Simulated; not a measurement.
# SiH₃ (quartet): from Hartree-Fock to the top rungs, aug-cc-pVDZ

How much of the correlation energy of SiH₃ (quartet) does each wave-function method recover here?

Method: aug-cc-pVDZ, core rule «outside noble gas», up to 5 orbitals frozen; program: unnamed code, Gaussian basis.

To be run: UHF; CCSD(T) on ROHF; CCSD(T) on UHF; BCCD(T) on ROHF; CISD as a restricted active space (open shells left free, so some higher excitations enter); CCSDT(Q) on ROHF; CCSDT(Q) on UHF; CCSDTQ on ROHF; CASSCF and MRCISD+Q, 7 electrons in 7 orbitals; CASSCF and NEVPT2, 7 electrons in 7 orbitals.

7 further runs of the same task are left out: 3 for a known fault of the program, 1 that didn't finish, 3 set aside as unsound or not needed. Runs told in other sessions of the task aren't counted.

## 1. The geometry

The geometry is a PBE0/def2-TZVP stationary point (not a proven minimum) of the parent state, kept for this charge and spin.

4 atoms, charge 0, spin multiplicity 4.

Atoms are counted from 1 here; the program's logs count them from 0.

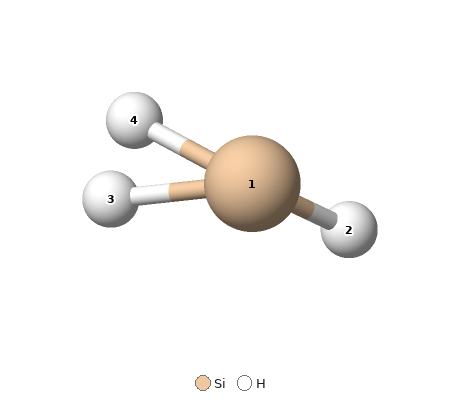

The geometry (silicon light orange, hydrogen white); atoms are numbered from 1 in the order of the file.

In the tables R marks a restricted open-shell determinant and U an unrestricted one; 'valence' is the active space of 7 electrons in 7 orbitals; energies count from the table's Hartree-Fock row.

## 2. UHF

File in.yaml:

```yaml
crystal:
  periodic: [false, false, false]
  atoms:
    - {symbol: Si, position_ang: [0.000000, 0.067650, -0.078712]}
    - {symbol: H, position_ang: [0.000000, -1.225497, -0.823444]}
    - {symbol: H, position_ang: [0.439321, -0.329762, 1.508342]}
    - {symbol: H, position_ang: [-0.439321, -0.329762, 1.508342]}
basis:
  gaussian: {orbitals: aug-cc-pVDZ}
magnetization: {spin_polarized: true, initial_magnetization: 3}
hamiltonian: {xc: hf}
output: {orbitals: {seedname: orbitals}}
```

Launch:

```console
dft run in.yaml --threads 1 --pin off --events-out ev --progress --plain --max-ram 4160MiB --backend cpu
```

The program printed:

```text
Functional definition: HF
  name "HF"
  cite "Fock, Z. Phys. 61, 126 (1930) doi:10.1007/BF01340294"
  parent pbe
  exchange = exact_x
  correlation = 0
626 factors; their error is unknown
mean field evaluation 1: about -7901.2256 eV, gradient 7.5e0 eV
mean field evaluation 2: about -7902.0240 eV, gradient 3.1e0 eV
mean field evaluation 4: about -7902.3132 eV, gradient 8.0e-1 eV
mean field evaluation 8: about -7902.3778 eV, gradient 1.3e-1 eV
mean field evaluation 16: about -7901.5204 eV, gradient 7.5e0 eV
mean field evaluation 32: about -7901.5807 eV, gradient 1.7e0 eV
mean field evaluation 64: about -7901.3539 eV, gradient 3.1e0 eV
mean field -7902.67472674 eV, -290.4179395823 hartree, gradient 2.0e-5 eV, S^2 3.756264; 0 other end points of the search recorded, 0 dependent functions left out
reference -7902.67472674 eV, -290.4179395823 hartree; 10, 7 occupied and 44, 47 virtual orbitals, 626 factors
Total energy: -7902.67472674 eV, -290.4179395823 hartree
```

Wall time 0.42 s (1 thread of AMD EPYC 7R13, shared host).

From the report: ⟨S²⟩ of the determinant 3.756 (pure quartet: 3.75).

## 3. CCSD(T) on ROHF

Edit in.yaml of step 2 so:

```diff
@@ -9,4 +9,3 @@
   gaussian: {orbitals: aug-cc-pVDZ}
-magnetization: {spin_polarized: true, initial_magnetization: 3}
-hamiltonian: {xc: hf}
-output: {orbitals: {seedname: orbitals}}
+magnetization: {spin_polarized: false, initial_magnetization: 3}
+correlation: {method: ccsd_t, electrons: outside_noble_gas}
```

Same command.

The program printed (excerpt; [...] marks lines left out):

```text
Functional definition: HF
  name "HF"
  cite "Fock, Z. Phys. 61, 126 (1930) doi:10.1007/BF01340294"
  parent pbe
[...]
531 factors; integrals over basis functions are off by at most 7.2e-4 eV
[...]
mean field -7902.61691094 eV, -290.4158148911 hartree, gradient 4.0e-6 eV, S^2 3.750000; 9 other end points of the search recorded, 0 dependent functions left out
[...]
determinant -7902.61691094 eV, -290.4158148911 hartree, with singles and doubles -7905.90590303 eV, -290.5366831208 hartree
determinant -7901.51744120 eV, -290.3754101233 hartree, with singles and doubles -7904.64203895 eV, -290.4902369726 hartree
determinant -7901.25227675 eV, -290.3656655094 hartree, with singles and doubles -7904.55251857 eV, -290.4869471593 hartree
determinant -7899.97445254 eV, -290.3187063358 hartree, with singles and doubles -7903.04675570 eV, -290.4316113946 hartree
5 core orbitals not correlated: weight in the atoms' cores, before any rotation towards them, 1.000 or more for the frozen orbitals, at most 0.000 for the correlated occupied ones
reference -7902.61691094 eV, -290.4158148911 hartree; 5, 2 occupied and 44, 47 virtual orbitals, 531 factors
second order -2.53248127 eV of doubles, -0.03659117 eV of singles
cycle   1  -3.27036869 eV  change   -1.6e-1 eV  update   2.2e-2
[...]
cycle  12  -3.28726989 eV  change    3.0e-6 eV  update   3.8e-6
perturbative correction -0.08574967 eV, -0.0031512423 hartree
Total energy: -7905.98993051 eV, -290.5397710737 hartree
```

It took 2.5 s on 1 thread of AMD EPYC 7R13, shared host.

From the report: correlation -3.3730 eV; T1 0.033; largest double amplitude 0.03.

## 4. CCSD(T) on UHF

Edit in.yaml of step 3 so:

```diff
@@ -9,3 +9,3 @@
   gaussian: {orbitals: aug-cc-pVDZ}
-magnetization: {spin_polarized: false, initial_magnetization: 3}
+magnetization: {spin_polarized: true, initial_magnetization: 3}
 correlation: {method: ccsd_t, electrons: outside_noble_gas}
```

Same command.

The program printed (excerpt; [...] marks lines left out):

```text
Functional definition: HF
  name "HF"
  cite "Fock, Z. Phys. 61, 126 (1930) doi:10.1007/BF01340294"
  parent pbe
[...]
531 factors; integrals over basis functions are off by at most 7.2e-4 eV
[...]
mean field -7902.67484117 eV, -290.4179437875 hartree, gradient 2.9e-6 eV, S^2 3.756264; 10 other end points of the search recorded, 0 dependent functions left out
determinant -7902.67484117 eV, -290.4179437875 hartree, with singles and doubles -7905.90399426 eV, -290.5366129747 hartree
determinant -7901.60782420 eV, -290.3787316372 hartree, with singles and doubles -7904.64010925 eV, -290.4901660575 hartree
determinant -7901.35034328 eV, -290.3692693878 hartree, with singles and doubles -7904.56120764 eV, -290.4872664767 hartree
determinant -7900.73932673 eV, -290.3468149440 hartree, with singles and doubles -7903.83570011 eV, -290.4606045667 hartree
determinant -7900.02054663 eV, -290.3204002624 hartree, with singles and doubles -7903.04998288 eV, -290.4317299913 hartree
5 core orbitals not correlated: weight in the atoms' cores, before any rotation towards them, 1.000 or more for the frozen orbitals, at most 0.000 for the correlated occupied ones
reference -7902.67484117 eV, -290.4179437875 hartree; 5, 2 occupied and 44, 47 virtual orbitals, 531 factors
second order -2.50586953 eV of doubles, -0.00000000 eV of singles
cycle   1  -3.21167800 eV  change   -1.6e-1 eV  update   2.1e-2
[...]
cycle  12  -3.22989619 eV  change    3.5e-6 eV  update   5.0e-6
perturbative correction -0.08513714 eV, -0.0031287323 hartree
Total energy: -7905.98987450 eV, -290.5397690154 hartree
```

It took 3 s on 1 thread of AMD EPYC 7R13, shared host.

From the report: ⟨S²⟩ of the determinant 3.756 (pure quartet: 3.75); correlation -3.3150 eV; T1 0.030; largest double amplitude 0.03.

## 5. BCCD(T) on ROHF

Edit in.yaml of step 4 so:

```diff
@@ -9,3 +9,3 @@
   gaussian: {orbitals: aug-cc-pVDZ}
-magnetization: {spin_polarized: true, initial_magnetization: 3}
-correlation: {method: ccsd_t, electrons: outside_noble_gas}
+magnetization: {spin_polarized: false, initial_magnetization: 3}
+correlation: {method: bccd_t, electrons: outside_noble_gas}
```

Same command.

The program printed (excerpt; [...] marks lines left out):

```text
Functional definition: HF
  name "HF"
  cite "Fock, Z. Phys. 61, 126 (1930) doi:10.1007/BF01340294"
  parent pbe
[...]
531 factors; integrals over basis functions are off by at most 7.2e-4 eV
[...]
mean field -7902.61691094 eV, -290.4158148911 hartree, gradient 4.0e-6 eV, S^2 3.750000; 9 other end points of the search recorded, 0 dependent functions left out
[...]
determinant -7902.61691094 eV, -290.4158148911 hartree, with singles and doubles -7905.90590303 eV, -290.5366831208 hartree
determinant -7901.51744120 eV, -290.3754101233 hartree, with singles and doubles -7904.64203895 eV, -290.4902369726 hartree
determinant -7901.25227675 eV, -290.3656655094 hartree, with singles and doubles -7904.55251857 eV, -290.4869471593 hartree
determinant -7899.97445254 eV, -290.3187063358 hartree, with singles and doubles -7903.04675570 eV, -290.4316113946 hartree
5 core orbitals not correlated: weight in the atoms' cores, before any rotation towards them, 1.000 or more for the frozen orbitals, at most 0.000 for the correlated occupied ones
reference -7902.61691094 eV, -290.4158148911 hartree; 5, 2 occupied and 44, 47 virtual orbitals, 531 factors
second order -2.53248127 eV of doubles, -0.03659117 eV of singles
cycle   1  -3.27552989 eV  change   -1.7e-1 eV  update   2.3e-2
[...]
cycle  12  -3.28311426 eV  change    1.6e-6 eV  update   5.4e-6
perturbative correction -0.09018107 eV, -0.0033140933 hartree
Total energy: -7905.99020627 eV, -290.5397812079 hartree
```

Wall time 3.2 s (1 thread of AMD EPYC 7R13, shared host).

From the report: correlation -3.3733 eV; largest double amplitude 0.03.

## 6. CISD as a restricted active space (open shells left free, so some higher excitations enter)

Edit in.yaml of step 5 so:

```diff
@@ -10,2 +10,2 @@
 magnetization: {spin_polarized: false, initial_magnetization: 3}
-correlation: {method: bccd_t, electrons: outside_noble_gas}
+correlation: {active_space: {ras: {orbitals: [2, 3, 44], electrons: 7, max_holes: 2, max_particles: 2}, fixed_orbitals: true}}
```

The command is unchanged.

The program printed:

```text
Functional definition: HF
  name "HF"
  cite "Fock, Z. Phys. 61, 126 (1930) doi:10.1007/BF01340294"
  parent pbe
  exchange = exact_x
  correlation = 0
531 factors; integrals over basis functions are off by at most 7.2e-4 eV
mean field evaluation 1: about -7901.1410 eV, gradient 9.5e0 eV
mean field evaluation 2: about -7901.1413 eV, gradient 9.5e0 eV
mean field evaluation 4: about -7902.4978 eV, gradient 1.6e0 eV
mean field evaluation 8: about -7902.6157 eV, gradient 1.3e-1 eV
mean field evaluation 16: about -7902.6131 eV, gradient 3.7e-1 eV
mean field evaluation 32: about -7901.5174 eV, gradient 2.0e-3 eV
mean field -7902.61691094 eV, -290.4158148911 hartree, gradient 4.0e-6 eV, S^2 3.750000; 6 other end points of the search recorded, 0 dependent functions left out
reference -7902.61691094 eV, -290.4158148911 hartree; 10, 7 occupied and 44, 47 virtual orbitals, 531 factors
state -7905.79818568 eV, -290.5327245814 hartree
Total energy: -7905.79818568 eV, -290.5327245814 hartree
```

Run time: 3.1 s. Hardware: 1 thread of AMD EPYC 7R13, shared host.

From the report: 54,967 determinants.

## 7. CCSDT(Q) on ROHF

Edit in.yaml of step 6 so:

```diff
@@ -10,2 +10,2 @@
 magnetization: {spin_polarized: false, initial_magnetization: 3}
-correlation: {active_space: {ras: {orbitals: [2, 3, 44], electrons: 7, max_holes: 2, max_particles: 2}, fixed_orbitals: true}}
+correlation: {method: ccsdt_q, electrons: outside_noble_gas}
```

Launched as before.

The program printed (excerpt; [...] marks lines left out):

```text
Functional definition: HF
  name "HF"
  cite "Fock, Z. Phys. 61, 126 (1930) doi:10.1007/BF01340294"
  parent pbe
[...]
926 factors; integrals over basis functions are off by at most 1.6e-7 eV
[...]
mean field -7902.61692253 eV, -290.4158153170 hartree, gradient 4.0e-6 eV, S^2 3.750000; 9 other end points of the search recorded, 0 dependent functions left out
[...]
determinant -7902.61692253 eV, -290.4158153170 hartree, with singles and doubles -7905.90591540 eV, -290.5366835754 hartree
determinant -7901.51745612 eV, -290.3754106715 hartree, with singles and doubles -7904.64205302 eV, -290.4902374898 hartree
determinant -7901.25228960 eV, -290.3656659817 hartree, with singles and doubles -7904.55253400 eV, -290.4869477262 hartree
determinant -7899.97446374 eV, -290.3187067474 hartree, with singles and doubles -7903.04676663 eV, -290.4316117960 hartree
5 core orbitals not correlated: weight in the atoms' cores, before any rotation towards them, 1.000 or more for the frozen orbitals, at most 0.000 for the correlated occupied ones
reference -7902.61692253 eV, -290.4158153170 hartree; 5, 2 occupied and 44, 47 virtual orbitals, 926 factors
second order -2.53248552 eV of doubles, -0.03659106 eV of singles
cycle   1  -3.06270377 eV  change   -4.9e-1 eV  update   6.5e-2
[...]
cycle  20  -3.39800856 eV  change    2.2e-7 eV  update   3.0e-7
perturbative correction -0.00269265 eV, -0.0000989529 hartree
Total energy: -7906.01762374 eV, -290.5407887813 hartree
```

Run time: 25 s. Hardware: 1 thread of AMD EPYC 7R13, shared host; peak memory 0.38 GiB.

From the report: correlation -3.4007 eV; T1 0.035; largest double amplitude 0.03.

(Part 1 of 2 ends here.)
